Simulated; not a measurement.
## Ti2AlC: single-point calculation

The run: single-point calculation of Ti2AlC (P6₃/mmc, 8 atoms in the cell). Method and program: DFT, PBE, plane waves, PAW, no spin polarisation.

The structure derives from a Materials Project entry. Figures and captions count atoms from 1; the log counts them from 0 in places.

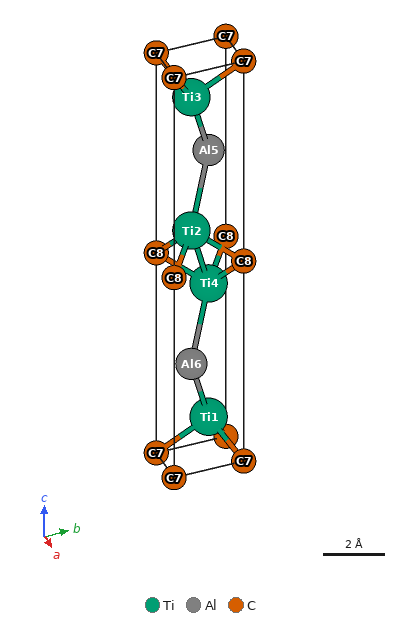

**Figure 1.** The structure as given in the input (ball-and-stick view of the cell of the calculation, seen slightly off an axis; atoms are numbered from 1 in the order of the input).

Input:
```yaml
crystal:
  lattice:
    - [3.0629716535, 0.0, 0.0]
    - [-1.5314858268, 2.652611263, 0.0]
    - [0.0, 0.0, 13.7828568351]
  atoms:
    - { symbol: Ti, position: [0.3333333333, 0.6666666667, 0.0833320049] }
    - { symbol: Ti, position: [0.6666666667, 0.3333333333, 0.5833320049] }
    - { symbol: Ti, position: [0.6666666667, 0.3333333333, 0.9166679951] }
    - { symbol: Ti, position: [0.3333333333, 0.6666666667, 0.4166679951] }
    - { symbol: Al, position: [0.3333333333, 0.6666666667, 0.75] }
    - { symbol: Al, position: [0.6666666667, 0.3333333333, 0.25] }
    - { symbol: C, position: [0.0, 0.0, 0.0] }
    - { symbol: C, position: [0.0, 0.0, 0.5] }
basis:
  ecutwfc: 420
kpoints:
  mp_grid: { grid: [6, 6, 1] }
  band_path:
    path:
      - [[0.0, 0.0, 0.0], [0.5, 0.0, 0.0], [0.33333333, 0.33333333, 0.0], [0.0, 0.0, 0.0], [0.0, 0.0, 0.5], [0.5, 0.0, 0.5], [0.33333333, 0.33333333, 0.5], [0.0, 0.0, 0.5]]
      - [[0.5, 0.0, 0.5], [0.5, 0.0, 0.0]]
      - [[0.33333333, 0.33333333, 0.5], [0.33333333, 0.33333333, 0.0]]
    npoints: 14
hamiltonian:
  xc: pbe
scf:
  occupations: { method: fermi_dirac, width: 0.15 }
  n_extra_bands: 20
output:
  forces: true
  stress: true
  eigenvalues: true
  populations: true
  dos: { projected: true, de: 0.02, nscf_kmesh: { grid: [9, 9, 2] } }
  bader: true
  write_density: true
  write_potential: true
  elf: true
  volumetric_format: npy
```

Machine: 1 thread of Arm Neoverse V1, 24 GiB of memory available, shared host.

Launched with:
```bash
dft run input.yaml --threads 1 --pin off --max-ram 2560MiB --backend cpu --events-out ev --progress --plain --runs-dir out
```

What the program printed:
```
scf.n_extra_bands = 20 over 31 filled bands (N_el = 62.0): the run solves 51 bands
Engine: dft, aarch64-unknown-linux-gnu
Pseudopotentials: kind: paw
Pseudopotential: Ti, paw, valence charge 12, recommended cutoff 420 eV (normal), Ti.paw
Pseudopotential: Al, paw, valence charge 3, recommended cutoff 420 eV (normal), Al.paw
Pseudopotential: C, paw, valence charge 4, recommended cutoff 420 eV (normal), C.paw
Functional definition: PBE
  parameter kappa = 0.804
  parameter beta = 0.06672455060314922
  exchange = pbe_x(kappa = kappa, mu = beta*pi^2/3)
  correlation = pbe_c(beta = beta)
Crystal: 8 atoms, lattice volume = 111.984 Å³
Basis set: ecut = 420 eV, 2183 PW (Γ), exchange–correlation on 48×48×192 points (8 copies of the dense FFT grid, shifted against one another)
Bands: 51, of which v1, the nominal top of the filled ones, is band 31 counted from 1 (30 counted from 0)
Symmetry: 24 space group operations
Space group: P63/mmc (ITA 194), of the structure as read, at distance tolerance 4.8e-5 Å
k-points: 7 of 36
Non-local potential: Ti, projectors of the file, l = 0: 3, l = 1: 2, l = 2: 3, l = 3: 1
Non-local potential: Al, projectors of the file, l = 0: 2, l = 1: 2, l = 2: 1
Non-local potential: C, projectors of the file, l = 0: 2, l = 1: 2, l = 2: 1
PAW form: soft (Blöchl's): semilocal exchange-correlation on the pseudo side does not see the compensation charge
PAW one-centre angular grid: Ti, 590 points (default); XC on 64 Gauss nodes
PAW one-centre angular grid: Al, 110 points (default); XC on 64 Gauss nodes
PAW one-centre angular grid: C, 110 points (default); XC on 64 Gauss nodes
Initial density: superposition of atomic densities (neutral atoms: chi_scale 0, normalization atom), corrected by the library's trained network
Initial wavefunctions: pseudopotential atomic-orbital guess
Functional: x = pbe(κ = 0.804, μ = 0.2195149727645171), c = pbe(β = 0.06672455060314922)
SCF iter   1: F=—  HF=-11581.425205 eV  |F-HF|=—  |Δ(HF+E_count)|=         —  Δρ=3.78e-3  dr2=3.03e-2  ethr=1.77e-3  ⟨swp⟩=5.7  Hψ=1453  notcnv=0  defer=5
preconditioner: auto → Kerker (q_TF=auto, 2.472 Å⁻¹)  [metal: Δε(μ)=0.307 eV  Ē_g=7.148 eV  σ=0.150 eV  W_gap=0.47  n_scr=28 (ndim 8)  ℏωp=19.2 eV  f_vac=0.000  D(μ)=2.96/eV (n_scr^D=8)]
SCF iter   2: F=—  HF=-11581.421689 eV  |F-HF|=—  |Δ(HF+E_count)|=   3.52e-3  Δρ=2.13e-3  dr2=1.29e-2  ethr=4.88e-5  ⟨swp⟩=1.0  Hψ=413  notcnv=0  defer=5
SCF iter   3: F=—  HF=-11581.419796 eV  |F-HF|=—  |Δ(HF+E_count)|=   1.89e-3  Δρ=3.06e-4  dr2=5.27e-4  ethr=2.08e-5  ⟨swp⟩=1.7  Hψ=363  notcnv=0  defer=5
SCF iter   4: F=—  HF=-11581.419707 eV  |F-HF|=—  |Δ(HF+E_count)|=   8.93e-5  Δρ=8.64e-5  dr2=3.10e-5  ethr=8.50e-7  ⟨swp⟩=2.0  Hψ=393  notcnv=0  defer=5
SCF iter   5: F=—  HF=-11581.419662 eV  |F-HF|=—  |Δ(HF+E_count)|=   4.54e-5  Δρ=2.84e-5  dr2=1.06e-6  ethr=4.99e-8  ⟨swp⟩=2.0  Hψ=394  notcnv=0  defer=5
SCF iter   6: F=-11581.419661 eV  HF=-11581.419661 eV  |F-HF|=3.18e-8  |Δ(HF+E_count)|=   8.24e-8  Δρ=6.57e-6  dr2=6.20e-8  ethr=1.61e-10  ⟨swp⟩=12.6  Hψ=2092  notcnv=0
SCF 1 converged in 6 iterations: F = -11581.419661 eV  dr2 = 6.20e-8
  greatest PAW one-centre occupation: 0.999 electrons in one spin orbital (limit 2), on the Ti atom at site 3 (counted from 0), in its partial waves of l = 0
```

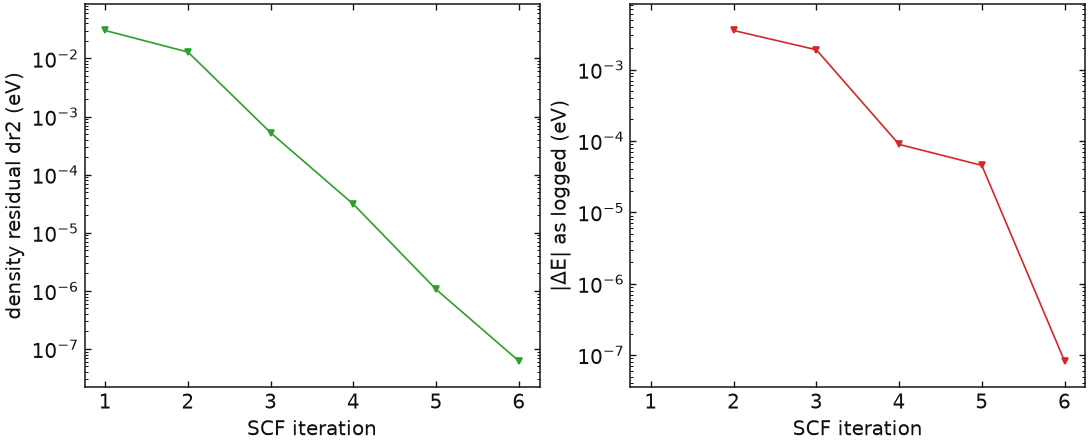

**Figure 2.** Convergence of the self-consistent field: density residual dr2 and size of the energy change against the SCF iteration. The residual falls at every step.

```
NSCF: frozen V_eff on 129 k-points
NSCF: frozen V_eff on 24 k-points
SCF converged after 6 iterations
Free energy (F): -11581.419661 eV
Harris-Foulkes:  -11581.419661 eV  (|F-HF|=3.18e-8)
Internal energy: -11581.178191 eV  (E = F + TS)
E sigma→0 (E₀):  -11581.298926 eV
Entropy (-TS):   -0.241470 eV (-30.184 meV/atom)
Fermi energy:    11.421684 eV
--- Per-component energies (eV) ---
  E_band       = -641.531383
  E_kinetic    = 1315.614726
  E_local      = -5595.782952  (includes V_loc(G=0)·N_el)
  E_nonlocal   = 100.543447
  E_hartree    = 2454.083453
  E_xc         = -569.436644
  E_vxc        = -670.274863  (∫ρ·V_xc dr)
  E_paw        = -5320.720813  (= ΣΔE_a)
  E_vpaw       = -699.811663  (= ΣTr[D̂ρ^β])
  E_aug_tail   = 0.000522  (compensation charges beyond the density's cutoff)
  E_ewald      = -3965.479930
  E_smearing   = -0.241470  (= −TS)
  E_closure    = 0.000000  (closes the sum)
  Σ components = -11581.419661   (vs F -11581.419661, Δ=0.00e0)
--- Forces (eV/Å), atoms counted from 1 ---
  atom   1  Ti    -0.00000000    -0.00000000     0.00020279
  atom   2  Ti    -0.00000000     0.00000000     0.00020279
  atom   3  Ti    -0.00000000     0.00000000    -0.00020279
  atom   4  Ti    -0.00000000    -0.00000000    -0.00020279
  atom   5  Al     0.00000000     0.00000000     0.00000000
  atom   6  Al    -0.00000000     0.00000000     0.00000000
  atom   7  C     -0.00000000     0.00000000     0.00000000
  atom   8  C      0.00000000     0.00000000    -0.00000000
  max |Σ_I F_I| component: 1.50e-16 eV/Å
--- Stress (GPa, compression-positive) ---
       -0.003301      -0.000000       0.000000
       -0.000000      -0.003301       0.000000
        0.000000       0.000000      -0.003346
  P = ⅓ Tr σ = -0.0033 GPa (-0.033 kbar)
--- Band table (eV; the first three rows and the last of 7) ---
  k-point 0: bands = ["-45.1521", "-45.1521", "-45.0819", "-45.0818", "-21.6701", "-21.6681", "-21.2897", "-21.2875", "-21.2153", "-21.2153", "-21.2153", "-21.2153", "-21.1665", "-21.1665", "-21.1664", "-21.1664", "0.1871", "0.2590", "3.5506", "4.0098", "6.0661", "6.9907", "9.1029", "9.1029", "9.1061", "9.1061", "9.1079", "10.0336", "11.7824", "12.0917", "12.2995", "12.2995", "12.3175", "12.3175", "13.1974", "13.1974", "13.2406", "13.2406", "14.0213", "14.0213", "14.0753", "14.0753", "15.4570", "15.7135", "16.2559", "17.3327", "17.6612", "17.6612", "17.7775", "17.7775", "19.9733"]
  k-point 1: bands = ["-45.1363", "-45.1362", "-45.0743", "-45.0742", "-21.6449", "-21.6432", "-21.3504", "-21.3492", "-21.2581", "-21.2572", "-21.2468", "-21.2467", "-21.2385", "-21.2382", "-21.1760", "-21.1760", "0.5485", "0.5967", "4.1177", "4.4399", "6.6644", "7.4713", "8.0610", "8.4928", "9.1537", "9.1569", "9.7494", "10.1338", "11.5450", "11.6118", "11.7935", "12.2954", "12.4219", "12.5972", "12.6387", "12.9819", "13.1926", "13.2457", "14.1060", "14.1523", "14.2286", "14.3185", "15.6783", "16.3946", "16.6889", "17.0999", "17.4252", "17.6176", "17.7805", "18.4760", "18.5661"]
  k-point 2: bands = ["-45.1020", "-45.1020", "-45.0614", "-45.0614", "-21.6148", "-21.6140", "-21.5234", "-21.5228", "-21.3639", "-21.3631", "-21.3028", "-21.3028", "-21.2831", "-21.2820", "-21.2016", "-21.2016", "1.2705", "1.2814", "5.5737", "5.8554", "6.9903", "7.6577", "8.1443", "8.3636", "9.1058", "9.1134", "9.9294", "10.4487", "10.4751", "10.6500", "11.0130", "11.1331", "12.9580", "12.9884", "13.1809", "13.3001", "14.0237", "14.0367", "14.0496", "14.1531", "14.2965", "14.7003", "14.9240", "15.1285", "15.7837", "16.3165", "16.5153", "16.8963", "17.2894", "17.5550", "19.0580"]
  k-point 6: bands = ["-45.0640", "-45.0640", "-45.0640", "-45.0640", "-21.5357", "-21.5357", "-21.5350", "-21.5350", "-21.5308", "-21.5307", "-21.3736", "-21.3735", "-21.2979", "-21.2979", "-21.2972", "-21.2972", "1.7888", "1.7889", "7.5667", "7.5667", "7.6370", "7.6370", "8.6079", "8.7779", "9.1808", "9.1808", "9.6169", "10.2647", "10.2694", "10.2694", "10.6601", "10.6601", "11.2370", "12.3088", "13.3000", "13.3000", "13.5149", "13.5149", "13.7169", "14.4551", "14.4551", "14.7295", "14.7295", "14.8090", "15.8491", "16.2809", "16.2809", "16.3959", "16.8912", "17.1655", "17.2789"]
--- Löwdin populations: 8 sites ---
  site symbol       q [e]
     0     Ti     11.2777
     1     Ti     11.2777
     2     Ti     11.2777
     3     Ti     11.2777
     4     Al      3.4619
     5     Al      3.4619
     6      C      4.8067
     7      C      4.8067
  spilling = 0.005677 (of n_electrons = 62.000000)
--- Bader charges: 8 sites ---
  site symbol  charge [e]  shift [e]
     0     Ti      1.3440     0.0001
     1     Ti      1.3440     0.0001
     2     Ti      1.3441     0.0001
     3     Ti      1.3440     0.0001
     4     Al     -0.7195     0.0001
     5     Al     -0.7195     0.0001
     6      C     -1.9687     0.0003
     7      C     -1.9686     0.0003
  estimated error of the sums over rays = 6.9e-4 e
```

File bader_charges.tsv:
```
# site	symbol	x_ang	y_ang	z_ang	partial_charge_e	electrons	volume_ang3	relative_density_drop	shared_charge_e	partial_wave_shift_e
# quadrature_error_electrons = 6.9e-4
0	Ti	0.0000	1.7684	1.1486	1.34404	20.65596	10.50	-	1.34404	0.00012
1	Ti	1.5315	0.8842	8.0400	1.34399	20.65601	10.50	-	1.34399	0.00012
2	Ti	1.5315	0.8842	12.6343	1.34409	20.65591	10.50	-	1.34409	0.00012
3	Ti	0.0000	1.7684	5.7429	1.34403	20.65597	10.50	-	1.34403	0.00012
4	Al	0.0000	1.7684	10.3371	-0.71946	13.71946	22.17	-	-0.71946	0.00010
5	Al	1.5315	0.8842	3.4457	-0.71946	13.71946	22.17	-	-0.71946	0.00010
6	C	0.0000	0.0000	0.0000	-1.96866	7.96866	12.82	-	-1.96866	0.00034
7	C	0.0000	0.0000	6.8914	-1.96856	7.96856	12.82	-	-1.96856	0.00034
```

Results in brief:

```tsv
quantity	value
outcome	converged
space group (tolerance 0.01 Å)	P6₃/mmc (194)
electrons treated	62
free energy	−11581.4197 eV
Fermi energy	11.422 eV
gap on the k-point mesh	none (metallic)
pressure	0.00 GPa
largest force (length of the vector)	under 0.001 eV/Å
wall time	78 s
peak memory	0.58 GiB
```

Remarks:

These settings are looser than, or depart from, a standard set-up, so the numbers are not reference values for this system. Results for this metal are sensitive to the k-point mesh.
